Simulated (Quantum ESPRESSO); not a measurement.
# ZrS2 (P-3m1): modes at Γ and the response to a field, part 2 of 4

Aim: the zone-centre modes of ZrS2 (P-3m1).

Quantum ESPRESSO 7.5; DFT LDA, scalar-relativistic, plane waves, PseudoDojo norm-conserving pseudopotentials.

So far. Step 2 (A first look): A gap of 0.95 eV opens on this mesh, so the crystal is taken as an insulator; the start stands at -4.6 GPa. The relaxed cell has a = 3.595, c = 5.650 Å (conventional setting).

**4. Relaxation**

A variable-cell run keeps the plane waves of its start, so its end shows a stress on a fresh basis; a second run from that cell removes it.

The input, relax.in:

```
&CONTROL
  calculation   = 'vc-relax'
  prefix        = 'x'
  outdir        = './tmp'
  pseudo_dir    = './pseudo'
  tprnfor       = .true.
  tstress       = .true.
  forc_conv_thr = 2.0d-05
  etot_conv_thr = 1.0d-07
  nstep         = 40
/
&SYSTEM
  ibrav       = 4
  celldm(1)   = 6.79381722
  celldm(3)   = 1.57168382
  nat         = 3
  ntyp        = 2
  ecutwfc     = 58.0
  occupations = 'fixed'
  nbnd        = 14
/
&ELECTRONS
  conv_thr         = 1.0d-11
  mixing_beta      = 0.7
  electron_maxstep = 100
/
&IONS
/
&CELL
  press_conv_thr = 0.2
/
ATOMIC_SPECIES
 Zr     91.2240  Zr.upf
 S      32.0600  S.upf
ATOMIC_POSITIONS crystal
 Zr     0.000000000   0.000000000   0.000000000
 S      0.666666667   0.333333333   0.742974812
 S      0.333333333   0.666666667   0.257025188
K_POINTS automatic
 9 9 4 0 0 0
```

Launch:

```sh
$ OMP_NUM_THREADS=1 mpirun -n 4 pw.x -nk 4 -in relax.in > relax.out
```

Output:

```text
[banners, grids, parts of the stress and lines that vanish by symmetry left out]
[banner, memory and clock lines left out]
Program PWSCF v.7.5

[...]
kinetic-energy cutoff     =      58.0000  Ry
     charge density cutoff     =     232.0000  Ry
     scf convergence threshold =      1.0E-11
[...]
energy convergence thresh.=      1.0E-07
     force convergence thresh. =      2.0E-05
     press convergence thresh. =      2.0E-01
     Exchange-correlation= SLA  PW   NOGX NOGC
                           (   1   4   0   0   0   0   0)
[...]
12 Sym. Ops., with inversion, found
[...]
number of k points=    43
[...]
End of self-consistent calculation
[...]
highest occupied, lowest unoccupied level (ev):     8.1349    8.6367
!    total energy              =    -145.94923018 Ry
[...]
convergence has been achieved in  15 iterations
[...]
atom    1 type  1   force =     0.00000000    0.00000000    0.00000000
     atom    2 type  2   force =     0.00000000    0.00000000   -0.00000014
     atom    3 type  2   force =     0.00000000    0.00000000    0.00000014
     Total force =     0.000000     Total SCF correction =     0.000001
[...]
total   stress  (Ry/bohr**3)                   (kbar)     P=       -1.34
[...]
number of bfgs steps    =   0
[...]
CELL_PARAMETERS (alat=  6.79381722)
[...]
ATOMIC_POSITIONS (crystal)
Zr               0.0000000000        0.0000000000        0.0000000000
S                0.6666666670        0.3333333330        0.7429747992
S                0.3333333330        0.6666666670        0.2570252008
[...]
New effective cutoffs (rho, wfc):  231.53   58.03
[...]
End of self-consistent calculation
[...]
highest occupied, lowest unoccupied level (ev):     8.1446    8.6455
!    total energy              =    -145.94923214 Ry
[...]
convergence has been achieved in   8 iterations
[...]
atom    1 type  1   force =     0.00000000    0.00000000    0.00000000
     atom    2 type  2   force =     0.00000000    0.00000000   -0.00032763
     atom    3 type  2   force =    -0.00000000    0.00000000    0.00032763
     Total force =     0.000463     Total SCF correction =     0.000000
[...]
total   stress  (Ry/bohr**3)                   (kbar)     P=       -0.60
[...]
number of bfgs steps    =   1
[...]
CELL_PARAMETERS (alat=  6.79381722)
[...]
ATOMIC_POSITIONS (crystal)
Zr               0.0000000000        0.0000000000        0.0000000000
[...]
New effective cutoffs (rho, wfc):  231.64   58.06
[...]
End of self-consistent calculation
[...]
highest occupied, lowest unoccupied level (ev):     8.1561    8.6550
!    total energy              =    -145.94923336 Ry
[...]
convergence has been achieved in   8 iterations
[...]
atom    1 type  1   force =     0.00000000    0.00000000    0.00000000
     atom    2 type  2   force =    -0.00000000   -0.00000000   -0.00054372
     atom    3 type  2   force =     0.00000000    0.00000000    0.00054372
     Total force =     0.000769     Total SCF correction =     0.000001
[...]
total   stress  (Ry/bohr**3)                   (kbar)     P=        0.02
[...]
number of bfgs steps    =   2
[...]
CELL_PARAMETERS (alat=  6.79381722)
[...]
ATOMIC_POSITIONS (crystal)
[...]
Total force =     0.000009     Total SCF correction =     0.000001
[...]
total   stress  (Ry/bohr**3)                   (kbar)     P=        0.20
[...]
number of bfgs steps    =   6
[...]
highest occupied, lowest unoccupied level (ev):     8.2071    8.6872
!    total energy              =    -145.94923807 Ry
[...]
convergence has been achieved in  10 iterations
[...]
Total force =     0.000102     Total SCF correction =     0.000000
[...]
total   stress  (Ry/bohr**3)                   (kbar)     P=        0.05
[...]
number of bfgs steps    =   7
[...]
highest occupied, lowest unoccupied level (ev):     8.2064    8.6866
!    total energy              =    -145.94923819 Ry
[...]
convergence has been achieved in   8 iterations
[...]
Total force =     0.000125     Total SCF correction =     0.000000
[...]
total   stress  (Ry/bohr**3)                   (kbar)     P=       -0.08
[...]
number of bfgs steps    =   8
[...]
New effective cutoffs (rho, wfc):  232.46   58.29
[...]
highest occupied, lowest unoccupied level (ev):     8.2064    8.6869
!    total energy              =    -145.94923824 Ry
[...]
convergence has been achieved in   7 iterations
[...]
atom    2 type  2   force =     0.00000000    0.00000000    0.00005388
     atom    3 type  2   force =    -0.00000000   -0.00000000   -0.00005388
     Total force =     0.000076     Total SCF correction =     0.000001
[...]
total   stress  (Ry/bohr**3)                   (kbar)     P=       -0.09
[...]
number of bfgs steps    =   9
[...]
CELL_PARAMETERS (alat=  6.79381722)
[...]
ATOMIC_POSITIONS (crystal)
[...]
New effective cutoffs (rho, wfc):  232.49   58.30
[...]
End of self-consistent calculation
[...]
highest occupied, lowest unoccupied level (ev):     8.2071    8.6877
!    total energy              =    -145.94923825 Ry
[...]
convergence has been achieved in   7 iterations
[...]
atom    1 type  1   force =     0.00000000   -0.00000000    0.00000000
     atom    2 type  2   force =     0.00000000    0.00000000    0.00001550
     atom    3 type  2   force =    -0.00000000    0.00000000   -0.00001550
     Total force =     0.000022     Total SCF correction =     0.000001
[...]
total   stress  (Ry/bohr**3)                   (kbar)     P=       -0.04
[...]
bfgs converged in  11 scf cycles and  10 bfgs steps
[...]
End of BFGS Geometry Optimization
     Final enthalpy           =    -145.9492382533 Ry
     File ./tmp/x.bfgs deleted, as requested
[...]
CELL_PARAMETERS (alat=  6.79381722)
[...]
ATOMIC_POSITIONS (crystal)
[...]
S                0.6666666670        0.3333333330        0.7421969386
S                0.3333333330        0.6666666670        0.2578030614
[...]
Final scf calculation at the relaxed structure.
[...]
kinetic-energy cutoff     =      58.0000  Ry
     charge density cutoff     =     232.0000  Ry
     scf convergence threshold =      1.0E-13
[...]
press convergence thresh. =      2.0E-01
     Exchange-correlation= SLA  PW   NOGX NOGC
                           (   1   4   0   0   0   0   0)
[...]
12 Sym. Ops., with inversion, found
[...]
number of k points=    43
[...]
End of self-consistent calculation
[...]
highest occupied, lowest unoccupied level (ev):     8.2071    8.6877
!    total energy              =    -145.94922036 Ry
[...]
convergence has been achieved in  19 iterations
[...]
atom    1 type  1   force =     0.00000000    0.00000000    0.00000000
     atom    2 type  2   force =    -0.00000000    0.00000000    0.00001551
     atom    3 type  2   force =     0.00000000    0.00000000   -0.00001551
     Total force =     0.000022     Total SCF correction =     0.000000
[...]
total   stress  (Ry/bohr**3)                   (kbar)     P=       -0.11
[...]
XML data file, charge density, pseudopotentials, collected wavefunctions
```

Run time: 1.7 min. Hardware: 4 MPI ranks of Arm Neoverse V2, shared host.

Step by step:

```csv
step,energy less that of the first step (eV),largest force (eV/Å),pressure (GPa),volume (Å³)
1,0.0000,0.0000,-0.13,63.25
2,0.0000,0.0084,-0.06,63.20
3,0.0000,0.0140,0.00,63.16
4,-0.0001,0.0151,0.04,63.11
5,-0.0001,0.0131,0.05,63.07
6,-0.0001,0.0074,0.05,63.03
7,-0.0001,0.0002,0.02,63.00
8,-0.0001,0.0019,0.01,63.00
9,-0.0001,0.0023,-0.01,63.01
10,-0.0001,0.0014,-0.01,63.01
11,-0.0001,0.0004,0.00,63.01
12,0.0001,0.0004,-0.01,63.01
```

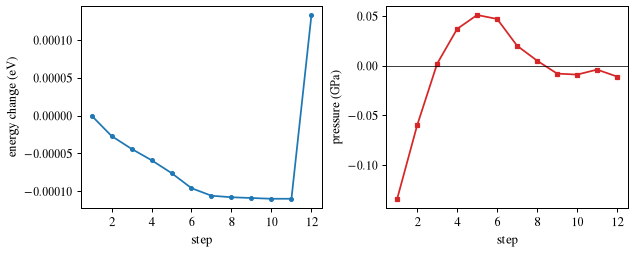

Energy and pressure along the relaxation.

```csv
"conventional cell, symmetrised",before,after,change
a (Å),3.595,3.593,-0.1 %
b (Å),3.595,3.593,-0.1 %
c (Å),5.650,5.635,-0.3 %
volume (Å³/atom),21.08,21.00,-0.4 %
```

Final coordinates:

```
Zr S
1.0
     3.59314    0.00000    0.00000
    -1.79657    3.11175    0.00000
     0.00000    0.00000    5.63528
Zr S
1 2
Direct
  0.00000 0.00000 0.00000
  0.66667 0.33333 0.74220
  0.33333 0.66667 0.25780
```

The last row of the table of steps is pw.x's closing run on a basis chosen anew for the final cell, so its energy can jump.

Numbers from this step:

| Property | Result |
| --- | --- |
| volume per atom | 21.00 Å³ |
| pressure | -0.01067 GPa |
| gap on the k-mesh | 0.4806 eV |

The volume changes by -0.4 % from the cell with which this run began.

**5. Ground state**

Perturbation theory inherits every error of the wavefunctions, so the threshold is set near the limit of the arithmetic. With a gap, occupations are fixed, which also allows the response to an electric field.

The input, scf.in:

```
&CONTROL
  calculation = 'scf'
  prefix      = 'x'
  outdir      = './tmp'
  pseudo_dir  = './pseudo'
  tprnfor     = .true.
  tstress     = .true.
/
&SYSTEM
  ibrav       = 4
  celldm(1)   = 6.79004334
  celldm(3)   = 1.56834518
  nat         = 3
  ntyp        = 2
  ecutwfc     = 58.0
  occupations = 'fixed'
  nbnd        = 14
/
&ELECTRONS
  conv_thr         = 1.0d-12
  mixing_beta      = 0.7
  electron_maxstep = 100
/
ATOMIC_SPECIES
 Zr     91.2240  Zr.upf
 S      32.0600  S.upf
ATOMIC_POSITIONS crystal
 Zr     0.000000000   0.000000000   0.000000000
 S      0.666666667   0.333333333   0.742196939
 S      0.333333333   0.666666667   0.257803061
K_POINTS automatic
 9 9 4 0 0 0
```

Launch:

```sh
$ OMP_NUM_THREADS=1 mpirun -n 4 pw.x -nk 4 -in scf.in > scf.out
```

Output:

```text
[banners, grids, parts of the stress and lines that vanish by symmetry left out]
[banner, memory and clock lines left out]
Program PWSCF v.7.5

[...]
kinetic-energy cutoff     =      58.0000  Ry
     charge density cutoff     =     232.0000  Ry
     scf convergence threshold =      1.0E-12
[...]
Exchange-correlation= SLA  PW   NOGX NOGC
                           (   1   4   0   0   0   0   0)
[...]
12 Sym. Ops., with inversion, found
[...]
number of k points=    43
[...]
End of self-consistent calculation
[...]
highest occupied, lowest unoccupied level (ev):     8.2071    8.6877
!    total energy              =    -145.94922036 Ry
[...]
convergence has been achieved in  15 iterations
[...]
atom    1 type  1   force =     0.00000000   -0.00000000    0.00000000
     atom    2 type  2   force =     0.00000000    0.00000000    0.00001556
     atom    3 type  2   force =     0.00000000    0.00000000   -0.00001556
     Total force =     0.000022     Total SCF correction =     0.000002
[...]
total   stress  (Ry/bohr**3)                   (kbar)     P=       -0.11
[...]
XML data file, charge density, pseudopotentials, collected wavefunctions
```

Elapsed: 14 s, on 4 MPI ranks; 54 s of CPU time.

The cell stands at -0.011 GPa, close enough for phonons.

(Part 2 of 4 ends here.)

[Host names and launcher messages were left out of these logs when they were recorded.]

[Logs are printed without paths, hosts, clocks, repeated set-up lines and the standing remarks that a program may print on its own settings, such as how far it seeks lower states.]

[Hosts, paths, dates, database ids (printed as entryN), source tags and the programs' standing remarks are cut or masked in the printed files.]
